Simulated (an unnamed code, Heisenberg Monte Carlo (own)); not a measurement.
# LuFe2Si2: the spin model worked by hand

Task: from a short table of exchange couplings for LuFe2Si2, derive the molecular field and what follows from it.

Method: PBE; plane-wave spin-polarised DFT, collinear, default PAW files, exchange couplings from one run's states, in the unnamed code.

In doubt: couplings from runs with rigid moments are approximate, which bears on exchange couplings and what follows from them; warnings of the run leave room for a lower electronic state (unnamed code), so energies may not be the lowest and differences between runs may mislead.

### 1. Starting point

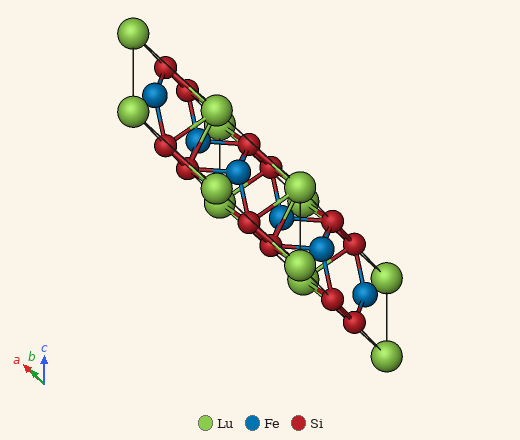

The starting structure, seen from a free direction (lutetium green, iron blue, silicon red). Bonds to atoms that aren't drawn are left out. Some periodic images of atoms are drawn too.

Structure file:

```cif
data_structure
_symmetry_space_group_name_H-M 'P 1'
_symmetry_Int_Tables_number 1
_cell_length_a 11.1414
_cell_length_b 9.7275
_cell_length_c 3.8410
_cell_angle_alpha 90.000
_cell_angle_beta 69.833
_cell_angle_gamma 29.180
_cell_volume 143.51
loop_
_atom_site_label
_atom_site_type_symbol
_atom_site_fract_x
_atom_site_fract_y
_atom_site_fract_z
_atom_site_occupancy
Lu1 Lu 0.00000 0.00000 0.00000 1
Lu2 Lu 0.50000 0.00000 0.00000 1
Fe3 Fe 0.00000 0.25000 0.50000 1
Fe4 Fe 0.50000 0.25000 0.50000 1
Fe5 Fe 0.50000 0.75000 0.50000 1
Fe6 Fe 0.00000 0.75000 0.50000 1
Si7 Si 0.00000 0.37384 0.00000 1
Si8 Si 0.50000 0.37384 0.00000 1
Si9 Si 0.00000 0.62616 0.00000 1
Si10 Si 0.50000 0.62616 0.00000 1
```

### 2. What the run gave

input.yaml

```yaml
crystal:
  lattice:
    - [-3.8410256262, 3.8410256262, 9.7274954058]
    - [0.0, 0.0, 9.7274954058]
    - [0.0, 3.8410256262, 0.0]
  atoms:
    - { symbol: Lu, position: [0.0, 0.0, 0.0] }
    - { symbol: Lu, position: [0.5, 0.0, 0.0] }
    - { symbol: Fe, position: [0.0, 0.25, 0.5], spin: 0.6 }
    - { symbol: Fe, position: [0.5, 0.25, 0.5], spin: -0.6 }
    - { symbol: Fe, position: [0.5, 0.75, 0.5], spin: 0.6 }
    - { symbol: Fe, position: [0.0, 0.75, 0.5], spin: -0.6 }
    - { symbol: Si, position: [0.0, 0.37384097, 0.0] }
    - { symbol: Si, position: [0.5, 0.37384097, 0.0] }
    - { symbol: Si, position: [0.0, 0.62615903, 0.0] }
    - { symbol: Si, position: [0.5, 0.62615903, 0.0] }
magnetization:
  spin_polarized: true
kpoints:
  mp_grid: { grid: [7, 14, 14] }
  band_path:
    path:
      - [0.0, 0.0, 0.0]
      - [0.5, 0.0, 0.5]
      - [0.0, 0.0, 0.5]
      - [0.0, 0.0, 0.0]
      - [0.5, 0.5, 0.0]
      - [1.0, 0.5, 0.5]
      - [0.5, 0.5, 0.5]
    npoints: 11
hamiltonian:
  xc: pbe
scf:
  occupations: { method: fermi_dirac, width: 0.1 }
  lower_state_search: "off"
output:
  write_bands: true
  eigenstates:
    nscf_kmesh: { grid: [7, 14, 14] }
    top_band: c130
    exchange_couplings: { magnetic: [{ species: Fe }] }
checkpoint:
  read: ground.run
```

Launch:

```bash
$ dft run input.yaml --threads 4 --pin off --max-ram 8192MiB --backend cpu --events-out ev --progress --plain --runs-dir out
```

Numbers of over 12 decimals in the logs are rounded to 6 here.

The program printed:

```text
[...]
k-point 0 ↑: bands = [... 61 lower, 15.1566, 15.2179, 15.5784, 15.8605, 15.8605, 15.9051, 16.0638, 16.5433, ... 11 higher]
  k-point 1 ↑: bands = [... 61 lower, 15.0839, 15.1792, 15.3348, 15.7267, 15.8431, 16.1851, 16.3207, 16.6235, ... 11 higher]
  k-point 2 ↑: bands = [... 61 lower, 14.9031, 15.1082, 15.1577, 15.5320, 15.6786, 16.3168, 16.5928, 16.7366, ... 11 higher]
  k-point 143 ↓: bands = [... 61 lower, 14.3299, 14.7359, 14.7359, 15.6688, 15.6688, 16.0825, 16.0825, 16.1546, ... 11 higher]
[key lines of the parts left out:]
SCF converged after 3 iterations
Magnetization: 0.0000 μB (65.0000 up, 65.0000 down)
Free energy (F): -49936.692899 eV
Fermi energy:    15.425128 eV
```

Wall time 4.6 min (4 threads of Intel Xeon Platinum 8375C at 2.90GHz (Ice Lake), shared host); peak memory 4.3 GiB.

No rotation is typed; constrained moments failed or did not fit here, and the run fell back to rigid ones.

This run about the antiferromagnetic state, at rigid moments, gave the couplings below. The convention is E = −Σ J_ij e_i·e_j over ordered pairs of unit vectors, so every pair counts twice and J > 0 favours parallel moments. The Fe atoms that carry the moments see the same couplings, so one of them stands for all; s is +1 for neighbours whose moment is parallel in this state and −1 for opposed ones.

```
distance (Å)  neighbours z   s  J (meV)
        2.72             4  +1     4.54
        3.84             4  +1   -0.277
        4.86             2  -1   -0.107
        5.43             4  +1    0.385
        5.57             8  -1   -0.207
        6.07             8  +1   0.0184
        6.20             4  -1   -0.125
        6.20             4  -1    0.167
```

Shells beyond 6.20 Å are left out: from this cut on the running sum stays, over the next shells, within 2.5 % of the sum out to 9.7 Å, so closeness to the program's value is partly built in; the exercise shows the formula.

### 3. Mean-field temperature

In mean field each spin sees h = 2 J₀ m along its own direction, with J₀ = Σ z s J (the 2 comes from counting each pair twice). For classical unit spins m = coth x − 1/x with x = h/k_BT, which is x/3 for small x, so order sets in at k_BT = 2 J₀/3.

| distance (Å) | z × s × J | term (meV) | running J₀ (meV) | 2 J₀/3k_B (K) |
| --- | --- | --- | --- | --- |
| 2.72 | 4 × (+1) × (4.54) | 18.2 | 18.2 | 140 |
| 3.84 | 4 × (+1) × (-0.277) | -1.11 | 17.1 | 132 |
| 4.86 | 2 × (-1) × (-0.107) | 0.214 | 17.3 | 134 |
| 5.43 | 4 × (+1) × (0.385) | 1.54 | 18.8 | 145 |
| 5.57 | 8 × (-1) × (-0.207) | 1.66 | 20.5 | 158 |
| 6.07 | 8 × (+1) × (0.0184) | 0.147 | 20.6 | 159 |
| 6.20 | 4 × (-1) × (-0.125) | 0.5 | 21.1 | 163 |
| 6.20 | 4 × (-1) × (0.167) | -0.668 | 20.4 | 158 |

With k_B = 0.08617 meV/K: T = 2 × 20.44 / (3 × 0.08617) = 158 K. The program, summing all shells, gives 157 K.

### 4. Energies of other orders

The energy of a collinear order is −Σ z s J a spin, with the signs s of that order. Summed by program over every pair out to 9.7 Å, against the free energies of self-consistent runs at a smearing of 0.1 eV (meV a magnetic atom, above «antiferro q=(1/2,1/2,1/2) +−+−»; q in fractions of the reciprocal vectors of the smallest cell):

| typed order | from the couplings | self-consistent | largest moment (μB) |
| --- | --- | --- | --- |
| ferro ++ | 4.08 | 3.80 | 0.59 |
| antiferro q=(0,0,1/2) +−+− | 18.7 | 9.94 | 0.48 |

### 5. What came out

```yaml
j0_from_the_table: 20.4 meV
mean_field_temperature_by_hand: 158 K
mean_field_temperature_of_the_program: 157 K
```

What this shows: The table gives J₀ = 20.4 meV and a mean-field temperature of 158 K, 0.85 % from the program's value. Summed by distance, the neighbours at 2.72 Å support the order most, with 18.2 meV. The negative terms, 2 of 8, work against the order and lower J₀ by 1.78 meV together. The couplings miss the energies of the other orders by up to 88 %; leaving out the last 1 Å of pairs moves the sums by up to 0.564 meV. Fluctuations lower the estimate: 90.8 K by Tyablikov, 101 K by Monte Carlo (own code), smoothed heat-capacity peak and 111 K by its susceptibility peak, against 157 K in mean field.

To bear in mind: This exercise is set only for crystals whose listed pairs give the program's mean-field value within 4 %, so that agreement is no test of the method. Temperatures are for classical spins of fixed length. Couplings at rigid moments can miss size and sign. Moments collapsed or turned in other starts, so a Heisenberg model is a rough guide here. The cell is a computed entry of a database, at its computed volume; whether it is the phase that this substance takes at low temperature was not checked, so the results belong to this structure alone. The program's own search for lower states was off in the run that this rests on.

[Logs and program files are shortened in this print: banners, set-up blocks, solver, clock and traceback lines can be left out without a mark of their own.]

[Logs are printed without paths, hosts, clocks, repeated set-up lines and the standing remarks that a program may print on its own settings, such as how far it seeks lower states.]

[Hosts, paths, dates, database ids (printed as entryN), source tags and the programs' standing remarks are cut or masked in the printed files.]

[Where a cell is said to come from a database of computed structures, the database is the Materials Project.]
